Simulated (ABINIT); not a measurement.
# The crystal structure of LiAg

LiAg (space group Pm3̄m, No. 221), with a = 3.113 Å. This is the relaxed structure, by PBEsol in ABINIT.

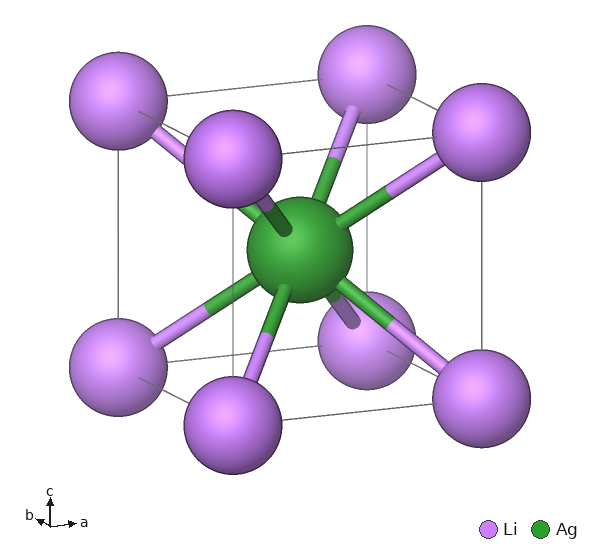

An atom on a face belongs half to this cell, one on an edge a quarter and one at a corner an eighth, since the neighbouring cells share it. That gives:

| element | place | drawn | share of each | atoms |
| --- | --- | --- | --- | --- |
| Li | at a corner | 8 | 1/8 | 1 |
| Ag | inside | 1 | 1 | 1 |

So the cell holds 1 Li and 1 Ag, which is one formula unit of LiAg.

Its volume is 30.16 Å³ and the atoms in it weigh 114.81 u, so the density is 114.81 × 1.6605 / 30.16 = 6.32 g/cm³.

The run (ABINIT, relax cell and atoms, PBEsol, LiAg, 2 atoms, k-mesh 8×8×8, cutoff 544.2 eV) took 8.6 s on 8 MPI ranks of AMD EPYC 9B45 (Zen 5), shared host.
